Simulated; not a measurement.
**C2H3F2GeN: Born-Oppenheimer dynamics**

Aim: follow C2H3F2GeN for 30 steps with a Nosé-Hoover thermostat (300 K) and see how far bonds stretch and how energy moves between motion and potential.

Computed with an electronic-structure code, Gaussian basis. Level: BLYP/def2-SVP.

**1. Structure used throughout**

An earlier PBE0-D4 in a triple-zeta def2 set relaxation fixed the geometry.

SMILES `[CH3][Ge]([F])([F])[C]#N`, 9 atoms, charge 0, spin multiplicity 1.

Atoms are counted from 1 here; the program's logs count them from 0.

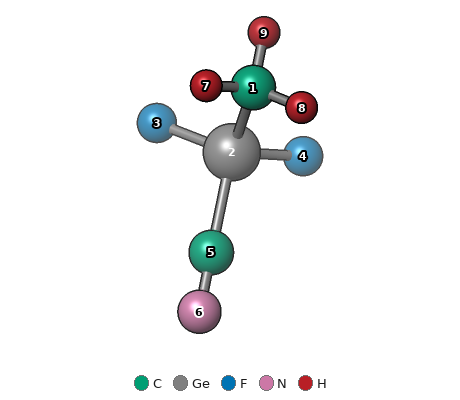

The geometry (carbon teal, germanium grey, fluorine blue, nitrogen pink, hydrogen red); atoms are numbered from 1 in the order of the file.

**2. Dynamics**

Contents of in.yaml:

```yaml
crystal:
  periodic: [false, false, false]
  atoms:
    - {symbol: C, position_ang: [-0.511967, -0.959531, 0.806556]}
    - {symbol: Ge, position_ang: [0.477395, 0.042375, -0.486385]}
    - {symbol: F, position_ang: [2.166934, -0.020434, -0.188090]}
    - {symbol: F, position_ang: [0.271229, -0.580651, -2.072829]}
    - {symbol: C, position_ang: [0.042905, 1.906886, -0.603510]}
    - {symbol: N, position_ang: [-0.263795, 3.015687, -0.624065]}
    - {symbol: H, position_ang: [-0.337231, -0.545341, 1.799537]}
    - {symbol: H, position_ang: [-1.575099, -0.907553, 0.571724]}
    - {symbol: H, position_ang: [-0.181871, -1.997838, 0.780061]}
basis:
  gaussian: {orbitals: def2-SVP}
hamiltonian: {xc: {name: BLYP}}
md: {timestep: 1 fs, n_steps: 30, ensemble: nvt_nose_hoover, temperature: 300, initial_velocities: maxwell_boltzmann, seed: 606}
```

Launch:

```bash
dft run in.yaml --threads 4 --pin off --events-out ev --progress --plain --max-ram 10444MiB
```

Standard output, cut to the lines that bear on the results:

```text
Functional definition: BLYP
  name "BLYP"
  cite "Becke, Phys. Rev. A 38, 3098 (1988) doi:10.1103/PhysRevA.38.3098"
  cite "Lee, Yang & Parr, Phys. Rev. B 37, 785 (1988) doi:10.1103/PhysRevB.37.785"
[...]
1309 factors; their error is unknown
[...]
mean field -65552.19368648 eV, -2408.9986851053 hartree, gradient 7.3e-5 eV, S^2 0.000000; 0 other end points of the search recorded, 0 dependent functions left out
[...]
reference -65552.19400789 eV, -2408.9986969169 hartree; 36, 36 occupied and 81, 81 virtual orbitals, 1309 factors
md step     0: t =     0.00 fs  T =   300.0 K  F+E_penalty+E_count = -65552.19368648 eV  E_kin = 0.271446 eV  conserved = -65551.92224048 eV  (28 SCF iters)
[...]
md step     7: t =     7.00 fs  T =   250.7 K  F+E_penalty+E_count = -65552.14907449 eV  E_kin = 0.226804 eV  conserved = -65551.92229860 eV  (34 SCF iters)
[...]
md step    14: t =    14.00 fs  T =   234.7 K  F+E_penalty+E_count = -65552.13316028 eV  E_kin = 0.212404 eV  conserved = -65551.92112169 eV  (33 SCF iters)
[...]
md step    21: t =    21.00 fs  T =   158.5 K  F+E_penalty+E_count = -65552.06263396 eV  E_kin = 0.143379 eV  conserved = -65551.92023679 eV  (34 SCF iters)
[...]
md step    28: t =    28.00 fs  T =   218.7 K  F+E_penalty+E_count = -65552.11747966 eV  E_kin = 0.197866 eV  conserved = -65551.92189905 eV  (33 SCF iters)
[...]
md step    29: t =    29.00 fs  T =   220.3 K  F+E_penalty+E_count = -65552.11918950 eV  E_kin = 0.199362 eV  conserved = -65551.92235703 eV  (33 SCF iters)
[...]
md step    30: t =    30.00 fs  T =   214.0 K  F+E_penalty+E_count = -65552.11287845 eV  E_kin = 0.193618 eV  conserved = -65551.92204292 eV  (31 SCF iters)
Total energy: -65552.11320106 eV, -2408.9957273206 hartree
Atom 0 at    -0.681165    -0.951796     0.794334 Å, force     0.739096    -0.128702    -1.401076 eV/Å
Atom 1 at     0.491564     0.056167    -0.465929 Å, force     0.095108    -0.274559    -0.753522 eV/Å
Atom 2 at     2.251388    -0.020360    -0.314426 Å, force    -0.518258     0.128930     0.340535 eV/Å
Atom 3 at     0.331218    -0.726645    -2.057283 Å, force    -0.171357     0.438269     0.572576 eV/Å
Atom 4 at     0.001558     1.970323    -0.636801 Å, force     0.717308    -2.341041     0.054622 eV/Å
Atom 5 at    -0.314817     3.078467    -0.522748 Å, force    -0.513251     1.750245     0.061858 eV/Å
Atom 6 at    -0.450094    -0.740041     1.823987 Å, force     0.026351     0.410051     0.940275 eV/Å
Atom 7 at    -1.694718    -0.647788     0.478216 Å, force    -0.133401    -0.152411     0.246205 eV/Å
Atom 8 at    -0.474968    -2.026875     0.597749 Å, force    -0.241596     0.169217    -0.061473 eV/Å
Dipole moment:    -0.348750    -0.567184     0.545366 e Å
```

It took 40 s on 4 threads of Arm Neoverse V1, shared host.

**3. The trajectory**

Every 2 steps, with energies from the start:

| time (fs) | T (K) | potential (meV) | conserved (meV) | Ge2–C5 (Å) |
| --- | --- | --- | --- | --- |
| 0.0 | 300 | 0.0 | 0.00 | 1.918 |
| 2.0 | 307 | -6.7 | -0.42 | 1.903 |
| 4.0 | 265 | 32.8 | 1.21 | 1.885 |
| 6.0 | 253 | 42.5 | 0.34 | 1.871 |
| 8.0 | 242 | 53.2 | 0.78 | 1.865 |
| 10.0 | 257 | 39.5 | 0.86 | 1.870 |
| 12.0 | 287 | 10.9 | -1.22 | 1.879 |
| 14.0 | 235 | 60.5 | 1.12 | 1.888 |
| 16.0 | 211 | 81.8 | 1.17 | 1.891 |
| 18.0 | 220 | 72.4 | -1.01 | 1.891 |
| 20.0 | 168 | 121.8 | 1.63 | 1.894 |
| 22.0 | 174 | 115.9 | 1.03 | 1.903 |
| 24.0 | 219 | 74.2 | -0.52 | 1.922 |
| 26.0 | 217 | 77.7 | 0.72 | 1.945 |
| 28.0 | 219 | 76.2 | 0.34 | 1.967 |
| 30.0 | 214 | 80.8 | 0.20 | 1.983 |

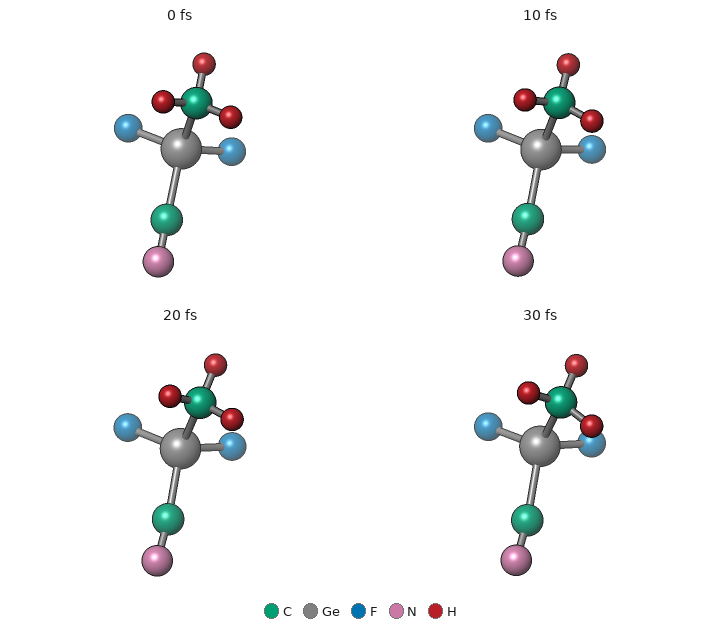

Four frames; sticks are those of the first frame.

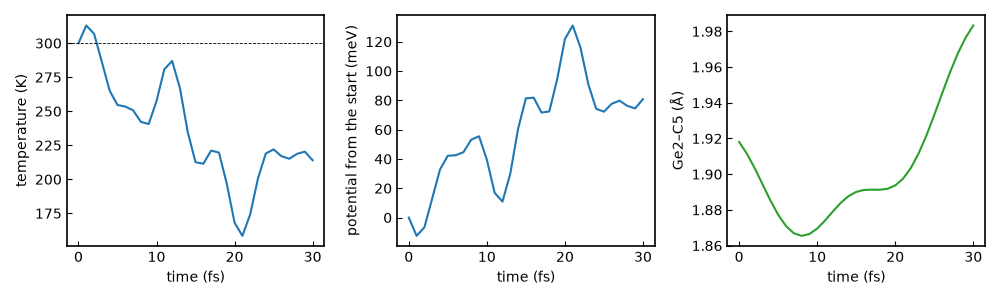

Temperature (the set value dashed), potential energy and the bond that swings most.

Positions (Å) and forces (eV/Å) at 30.0 fs:

```xyz
9

C    -0.681   -0.952    0.794    0.739   -0.129   -1.401
Ge    0.492    0.056   -0.466    0.095   -0.275   -0.754
F     2.251   -0.020   -0.314   -0.518    0.129    0.341
F     0.331   -0.727   -2.057   -0.171    0.438    0.573
C     0.002    1.970   -0.637    0.717   -2.341    0.055
N    -0.315    3.078   -0.523   -0.513    1.750    0.062
H    -0.450   -0.740    1.824    0.026    0.410    0.940
H    -1.695   -0.648    0.478   -0.133   -0.152    0.246
H    -0.475   -2.027    0.598   -0.242    0.169   -0.061
```

**4. Results**

| quantity | value |
| --- | --- |
| length | 30 steps of 1.0 fs |
| temperature, first and last frame | 300, 214 K |
| temperature, second half | mean 206 K, from 158 to 222 K |
| swing of the potential | 144 meV |
| largest change of the conserved energy | 2.00 meV |
| range of Ge2–C5 | 1.865 to 1.983 Å |

In words: From 300 K at the start the temperature swings between 158 and 313 K: with 9 atoms it has no steady value yet; starting near a minimum, about half of the kinetic energy flows into the potential. The conserved energy moves by 2.00 meV, 1.4 % of the potential's swing, so the step is short enough for this stretch. Ge2–C5 swings most, by 0.12 Å; no bond breaks. A run of 30 fs gives no averages.
